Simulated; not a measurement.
# ZnO: levels of theory

Aim: for ZnO, compare levels of theory.

Method: DFT PBEsol, scalar-relativistic, plane waves, PAW, and further levels as typed in the inputs.

**Measured values to compare with.**

X-ray diffraction at room temperature gives a = 3.2488 ± 0.0004 Å and c = 5.2024 ± 0.0006 Å for a sputtered film on Al₂O₃ (0001) annealed at 800 °C, with a residual strain of −0.09 % [5]. Rietveld refinement of an undoped polycrystalline pellet gives a cell volume of 47.66 Å³ [8], slightly larger than the film's constants imply.

Zn K-edge EXAFS on powder from an ammonium zincate bath places three oxygen neighbours at 1.969 ± 0.006 Å and splits the Zn–Zn shell into distances of 3.137 ± 0.007 and 3.253 ± 0.004 Å [4]. The longer one agrees with a from diffraction. The shorter is doubtful, since the lattice constants put that shell near 3.2 Å.

Raman spectra were taken at room temperature on Sb-doped epitaxial films with a very small Mg signal. E₂(low) lies at 98.65 ± 0.04, 99.31 ± 0.02 and 99.67 ± 0.04 cm⁻¹ on a-, c- and r-plane sapphire, and E₂(high) at 437.47 ± 0.14, 438.51 ± 0.07 and 441.73 ± 0.12 cm⁻¹ in the same order [2]. The last value is unusually high against those of the other two films, perhaps through strain in this a-oriented film, and is a poor reference for the unstrained crystal.

Polarized photoluminescence of a bulk substrate in a helium cryostat resolves the n = 1 exciton-polaritons. The A(Γ₁) transverse line is at 3.37504 eV; the transverse and longitudinal energies are 3.37538 and 3.37735 eV for A(Γ₅), 3.3815 and 3.3917 eV for B(Γ₅), and 3.4213 and 3.4323 eV for C(Γ₁) [3]. The transverse C line overlaps with the n = 2 state of A, so its position is less certain. These are exciton energies: the corresponding band gaps lie higher by the binding energy, about 60 meV.

In other photoluminescence work, the free-exciton line of hydrothermal crystals is at 3.374 eV at 123 K [7]. That is unexpectedly close to the helium-temperature A line, as warming to 123 K normally lowers it by several meV. An undoped reference sample emits at 3.34 eV at room temperature, a peak attributed to free excitons [6]; the usual free-exciton energy there is somewhat lower, roughly 3.3 eV. Replicas in a single crystal and an epitaxial film are spaced by 66 ± 15 meV on average [1], compatible with the usual LO phonon energy of 72 meV.

Under uniaxial pressure along c, the transverse A(Γ₅) and B(Γ₅) lines rise by 20.4 ± 0.3 and 21.7 ± 0.4 meV/GPa, and the longitudinal C(Γ₁) line by 13.5 ± 0.5 meV/GPa [3]. Hydrostatic coefficients quoted from earlier work are 24.7, 25.3 and 26.8 meV/GPa for the A, B and C gaps [3].

X-ray photoemission from a ⟨0001⟩ crystal, referenced to C 1s at 284.80 eV, gives Zn 2p₃/₂ at 1020.70 eV and Zn 2p₁/₂ at 1043.78 eV; the lattice-oxygen O 1s component is at 529.86 ± 0.12 eV across three crystal orientations [7]. The Zn 2p splitting of 23.08 eV matches the 23.1 eV found for an undoped film [9].

SQUID magnetometry finds the undoped pellet diamagnetic at 3 and 300 K [8].

Sources

[1] "Revealing the Competing Contributions of Charge Carriers, Excitons, and Defects to the Non-Equilibrium Optical Properties of ZnO" (2018, arXiv:1811.04499)
[2] "Polar and Non-Polar Zn1−xMgxO:Sb Grown by MBE" (2022, doi:10.3390/ma15238409)
[3] "Effects of strain on the valence band structure and exciton-polariton energies in ZnO" (2013, arXiv:1312.0529)
[4] "Effect of [OH-] linkages on luminescent properties of ZnO nanoparticles" (2011, arXiv:1109.1625)
[5] "New Insights into the Role of Weak Electron–Phonon Coupling in Nanostructured ZnO Thin Films" (2018, doi:10.3390/nano8080632)
[6] "Structural and Optical Characteristics of Highly UV-Blue Luminescent ZnNiO Nanoparticles Prepared by Sol–Gel Method" (2020, doi:10.3390/ma13040879)
[7] "Orientation-Mediated Luminescence Enhancement and Spin-Orbit Coupling in ZnO Single Crystals" (2022, doi:10.3390/nano12132192)
[8] "d0 Ferromagnetism in Li-doped ZnO Compounds" (2020, arXiv:2011.13713)
[9] "Growth of transparent Zn1-xSrxO films by facile wet chemical method: Effect of Sr doping on the structural, optical and sensing properties" (2017, arXiv:1708.09582)

Compared below:

From “Electronic structure of alkaline earth and post-transition metal oxides”, 2009, arxiv:0908.1581, for a bulk crystal of ZnO: band gap 3.37 eV.

The runs below are set against these values where they give the same quantity.

### 1 The structure to begin with

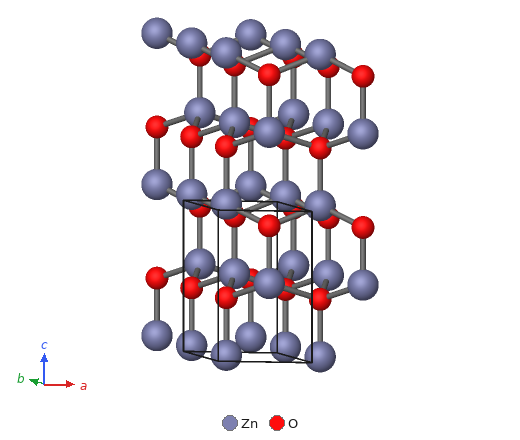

Start, viewed slightly off an axis; zinc blue, oxygen red. 2×3×2 cells are drawn. Atoms on the faces are drawn again on the opposite ones.

Structure file:

```xyz
4
Lattice="3.2500 0.0000 0.0000 -1.6250 2.8146 0.0000 0.0000 0.0000 5.2100" Properties=species:S:1:pos:R:3 pbc="T T T"
Zn    0.0000    1.8764    0.0000
Zn    1.6250    0.9382    2.6050
O     0.0000    1.8764    1.9798
O     1.6250    0.9382    4.5848
```

### 2 Single point: ZnO, no spin

input.yaml reads:

```yaml
crystal:
  lattice:
    - [3.25, 0.0, 0.0]
    - [-1.625, 2.8145825623, 0.0]
    - [0.0, 0.0, 5.21]
  atoms:
    - { symbol: Zn, position: [0.3333333333, 0.6666666667, 0.0] }
    - { symbol: Zn, position: [0.6666666667, 0.3333333333, 0.5] }
    - { symbol: O, position: [0.3333333333, 0.6666666667, 0.38] }
    - { symbol: O, position: [0.6666666667, 0.3333333333, 0.88] }
scf:
  occupations: { method: fixed }
  n_extra_bands: 6
output:
  eigenvalues: true
  write_density: true
  write_potential: true
  elf: true
  volumetric_format: npy
kpoints:
  mp_grid: { grid: [8, 8, 6] }
hamiltonian:
  xc: pbesol
```

Command:

```bash
> dft run input.yaml --threads 8 --pin off --max-ram 23552MiB --backend cpu --events-out ev --progress --plain --runs-dir out
```

The log of the run (excerpt; [...] marks lines left out):

```text
Warning: RAYON_NUM_THREADS=8 ignored (pool sized by the plan → 8); use --threads N
scf.n_extra_bands = 6 over 18 filled bands (N_el = 36.0): the run solves 24 bands
[...]
Pseudopotentials: kind: paw
Pseudopotential: Zn, paw, valence charge 12, recommended cutoff 420 eV (normal), Zn.paw
Pseudopotential: O, paw, valence charge 6, recommended cutoff 420 eV (normal), O.paw
Functional definition: PBEsol
[...]
Crystal: 4 atoms, lattice volume = 47.658 Å³
Basis set: ecut = 420 eV, 941 PW (Γ)
Bands: 24, of which v1, the nominal top of the filled ones, is band 18 counted from 1 (17 counted from 0)
Symmetry: 12 space group operations
Space group: P63mc (ITA 186), of the structure as read, at distance tolerance 3.6e-5 Å
k-points: 40 of 384 (time reversal used)
[...]
SCF iter   1: F=—  HF=-7684.279361 eV  |F-HF|=—  |Δ(HF+E_count)|=         —  Δρ=1.58e-2  dr2=9.57e-2  ethr=1.77e-3  ⟨swp⟩=5.2  Hψ=3751  notcnv=0  defer=157
[...]
SCF iter   7: F=-7684.254413 eV  HF=-7684.254413 eV  |F-HF|=5.53e-8  |Δ(HF+E_count)|=   3.36e-7  Δρ=8.81e-6  dr2=3.67e-8  ethr=2.78e-10  ⟨swp⟩=8.0  Hψ=3964  notcnv=0
[...]
SCF converged after 7 iterations
Free energy (F): -7684.254413 eV
[...]
E sigma→0 (E₀):  -7684.254413 eV
Fermi energy:    7.045080 eV
[...]
--- Band table (eV; the first three rows and the last of 40) ---
  k-point 0: bands = ["-10.9656", "-10.2158", "1.3294", "1.3294", "1.3750", "1.3841", "1.5206", "1.5206", "2.5122", "2.5122", "2.7275", "2.7275", "3.0013", "6.2391", "6.2391", "6.9627", "7.0451", "7.0451", "7.7419", "12.1579", "15.1742", "19.7916", "19.7916", "21.0169"]
[...]
```

Wall time 0.95 s (8 threads of Arm Neoverse V2, shared host); peak memory 0.42 GiB.

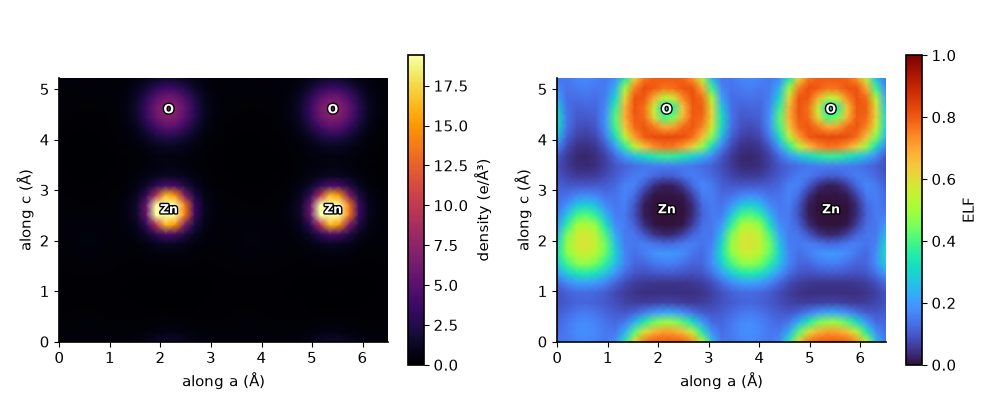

Density (left) and ELF (right) in a lattice plane of the grid's cell (edges 3.25 and 5.21 Å, at 0.333 of the third edge), which holds Zn and O. Only atoms in the plane are labelled; the density scale stops at 19.41 e/Å³. Both are smooth fields of the valence electrons: close to the nuclei they are not physical.

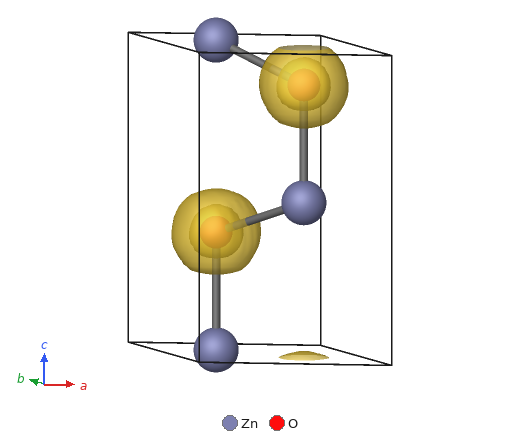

Surface of ELF = 0.77, drawn in one cell.

Maxima of ELF outside the ion cores: 0.83 in the shell around O, 0.6 Å from O.

### 3 Single point: PBE

Changes to input.yaml since step 2:

```diff
@@ -15,6 +15,2 @@
   eigenvalues: true
-  write_density: true
-  write_potential: true
-  elf: true
-  volumetric_format: npy
 kpoints:
@@ -22,2 +18,2 @@
 hamiltonian:
-  xc: pbesol
+  xc: pbe
```

Command:

```bash
> dft run input.yaml --threads 8 --pin off --max-ram 23552MiB --backend cpu --events-out ev --progress --plain --runs-dir out
```

The log of the run (excerpt; [...] marks lines left out):

```text
Warning: RAYON_NUM_THREADS=8 ignored (pool sized by the plan → 8); use --threads N
scf.n_extra_bands = 6 over 18 filled bands (N_el = 36.0): the run solves 24 bands
[...]
[... 3 set-up lines as earlier in the session ...]
Functional definition: PBE
[...]
Crystal: 4 atoms, lattice volume = 47.658 Å³
Basis set: ecut = 420 eV, 941 PW (Γ)
Bands: 24, of which v1, the nominal top of the filled ones, is band 18 counted from 1 (17 counted from 0)
[... 2 set-up lines as earlier in the session ...]
k-points: 40 of 384 (time reversal used)
[...]
SCF iter   1: F=—  HF=-7773.667567 eV  |F-HF|=—  |Δ(HF+E_count)|=         —  Δρ=6.60e-4  dr2=6.28e-5  ethr=1.77e-3  ⟨swp⟩=5.2  Hψ=3752  notcnv=0  defer=155
[...]
SCF iter   6: F=-7773.668816 eV  HF=-7773.668816 eV  |F-HF|=2.80e-8  |Δ(HF+E_count)|=   6.50e-7  Δρ=1.49e-5  dr2=7.99e-8  ethr=2.78e-10  ⟨swp⟩=7.9  Hψ=4270  notcnv=0
[...]
SCF converged after 6 iterations
Free energy (F): -7773.668816 eV
[...]
E sigma→0 (E₀):  -7773.668816 eV
Fermi energy:    7.205102 eV
[...]
--- Band table (eV; the first three rows and the last of 40) ---
  k-point 0: bands = ["-10.8598", "-10.1300", "1.5088", "1.5088", "1.5632", "1.6077", "1.7010", "1.7010", "2.6805", "2.6805", "2.8924", "2.8924", "3.1660", "6.4063", "6.4063", "7.1243", "7.2051", "7.2051", "8.0065", "12.4262", "15.4553", "20.0783", "20.0783", "21.3111"]
[...]
```

Run time: 0.71 s. Hardware: 8 threads of Arm Neoverse V2, shared host; peak memory 0.39 GiB.

### 4 Single point: LDA

Changes to input.yaml since step 3:

```diff
@@ -18,2 +18,2 @@
 hamiltonian:
-  xc: pbe
+  xc: lda
```

Command:

```bash
> dft run input.yaml --threads 8 --pin off --max-ram 23552MiB --backend cpu --events-out ev --progress --plain --runs-dir out
```

The log of the run (excerpt; [...] marks lines left out):

```text
Warning: RAYON_NUM_THREADS=8 ignored (pool sized by the plan → 8); use --threads N
scf.n_extra_bands = 6 over 18 filled bands (N_el = 36.0): the run solves 24 bands
[...]
[... 3 set-up lines as earlier in the session ...]
Functional definition: SPW92
[...]
Crystal: 4 atoms, lattice volume = 47.658 Å³
Basis set: ecut = 420 eV, 941 PW (Γ)
Bands: 24, of which v1, the nominal top of the filled ones, is band 18 counted from 1 (17 counted from 0)
[... 2 set-up lines as earlier in the session ...]
k-points: 40 of 384 (time reversal used)
[...]
SCF iter   1: F=—  HF=-7603.921039 eV  |F-HF|=—  |Δ(HF+E_count)|=         —  Δρ=1.87e-2  dr2=1.43e-1  ethr=1.77e-3  ⟨swp⟩=5.0  Hψ=3683  notcnv=0  defer=158
[...]
SCF iter   7: F=-7603.883389 eV  HF=-7603.883389 eV  |F-HF|=2.31e-8  |Δ(HF+E_count)|=   1.27e-7  Δρ=8.50e-6  dr2=3.37e-8  ethr=2.78e-10  ⟨swp⟩=7.9  Hψ=3890  notcnv=0
[...]
SCF converged after 7 iterations
Free energy (F): -7603.883389 eV
[...]
E sigma→0 (E₀):  -7603.883389 eV
Fermi energy:    6.750743 eV
[...]
--- Band table (eV; the first three rows and the last of 40) ---
  k-point 0: bands = ["-11.0410", "-10.2671", "0.9878", "0.9878", "1.0410", "1.0821", "1.1779", "1.1779", "2.1456", "2.1456", "2.3610", "2.3610", "2.6471", "5.9431", "5.9431", "6.6702", "6.7507", "6.7507", "7.4827", "11.8241", "14.8551", "19.4108", "19.4108", "20.6290"]
[...]
```

It took 0.76 s on 8 threads of Arm Neoverse V2, shared host; peak memory 0.39 GiB.

### 5 Single point: r2SCAN

Changes to input.yaml since step 4:

```diff
@@ -15,2 +15,6 @@
   eigenvalues: true
+  write_density: true
+  write_potential: true
+  elf: true
+  volumetric_format: npy
 kpoints:
@@ -18,2 +22,2 @@
 hamiltonian:
-  xc: lda
+  xc: r2scan
```

Command:

```bash
> dft run input.yaml --threads 8 --pin off --max-ram 23552MiB --backend cpu --events-out ev --progress --plain --runs-dir out
```

The log of the run (excerpt; [...] marks lines left out):

```text
Warning: RAYON_NUM_THREADS=8 ignored (pool sized by the plan → 8); use --threads N
scf.n_extra_bands = 6 over 18 filled bands (N_el = 36.0): the run solves 24 bands
[...]
[... 1 set-up line as earlier in the session ...]
Pseudopotential: Zn, paw, valence charge 12, recommended cutoff 500 eV (meta_gga), Zn.paw
Pseudopotential: O, paw, valence charge 6, recommended cutoff 500 eV (meta_gga), O.paw
Functional definition: r2SCAN
[...]
Crystal: 4 atoms, lattice volume = 47.658 Å³
Basis set: ecut = 500 eV, 1213 PW (Γ), exchange–correlation on 96×96×160 points (64 copies of the dense FFT grid, shifted against one another)
Bands: 24, of which v1, the nominal top of the filled ones, is band 18 counted from 1 (17 counted from 0)
[... 2 set-up lines as earlier in the session ...]
k-points: 40 of 384 (time reversal used)
[...]
SCF iter   1: F=—  HF=-7789.830883 eV  |F-HF|=—  |Δ(HF+E_count)|=         —  Δρ=2.02e-2  dr2=9.45e-2  dr2_τ=9.80e-2  ethr=1.77e-3  ⟨swp⟩=4.9  Hψ=3680  notcnv=0  defer=155
[...]
SCF iter   8: F=-7789.850651 eV  HF=-7789.850651 eV  |F-HF|=3.92e-8  |Δ(HF+E_count)|=   1.94e-8  Δρ=1.04e-5  dr2=5.29e-8  dr2_τ=3.98e-9  ethr=2.78e-10  ⟨swp⟩=7.2  Hψ=3599  notcnv=0
[...]
SCF converged after 8 iterations
Free energy (F): -7789.850651 eV
[...]
E sigma→0 (E₀):  -7789.850651 eV
Fermi energy:    6.830425 eV
[...]
--- Band table (eV; the first three rows and the last of 40) ---
  k-point 0: bands = ["-12.2187", "-11.5255", "1.0253", "1.0253", "1.0830", "1.1879", "1.2302", "1.2302", "2.2611", "2.2611", "2.4677", "2.4677", "2.7370", "6.0169", "6.0169", "6.7464", "6.8304", "6.8304", "8.0614", "12.6716", "15.6774", "20.5108", "20.5108", "21.8151"]
[...]
```

Wall time 1.9 s (8 threads of Arm Neoverse V2, shared host); peak memory 0.52 GiB.

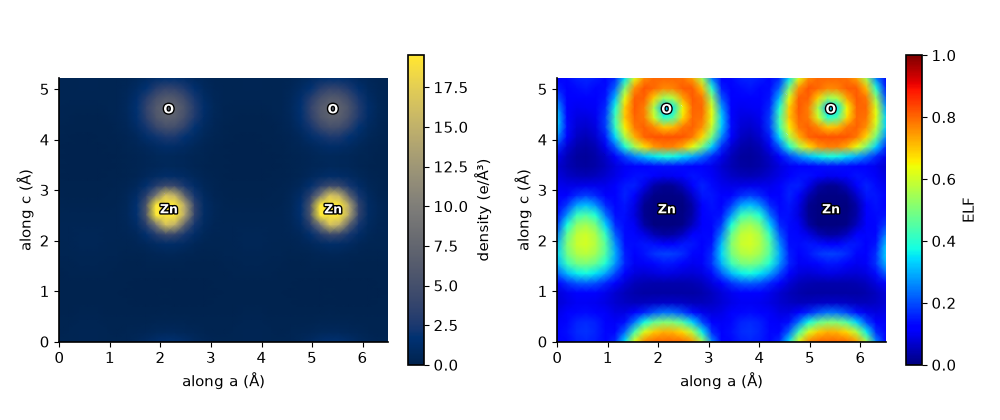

Density (left) and ELF (right) in a lattice plane of the grid's cell (edges 3.25 and 5.21 Å, at 0.333 of the third edge), which holds Zn and O. Only atoms in the plane are labelled; the density scale stops at 19.52 e/Å³. Both are smooth fields of the valence electrons: close to the nuclei they are not physical.

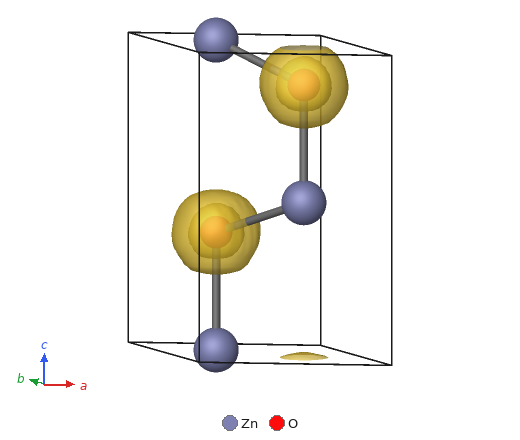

Surface of ELF = 0.78, drawn in one cell.

Maxima of ELF outside the ion cores: 0.84 in the shell around O, 0.6 Å from O.

### 6 Results

```
step   level  volume (Å³/atom)  pressure (GPa)  energy (eV)  gap on the mesh (eV)  gap less the measured one (eV)    time
   2  PBEsol             11.91             n/a    -7684.254                  0.70                           -2.67  0.95 s
   3     PBE             11.91             n/a    -7773.669                  0.80                           -2.57  0.71 s
   4     LDA             11.91             n/a    -7603.883                  0.73                           -2.64  0.76 s
   5  r2SCAN             11.91             n/a    -7789.851                  1.23                           -2.14   1.9 s
```

Totals of different systems or levels have different zeros; only balanced differences at one level mean anything.

The gap on the mesh runs from 0.70 eV with PBEsol to 1.23 eV with r2SCAN. The measured gap used in the table is 3.37 eV (quoted in “Electronic structure of alkaline earth and post-transition metal oxides”, 2009, arxiv:0908.1581); excitons, temperature and zero-point motion are not in these runs.

The gaps are Kohn-Sham values of a semilocal functional, not quasiparticle or optical gaps. Such gaps usually fall short of the measured ones.
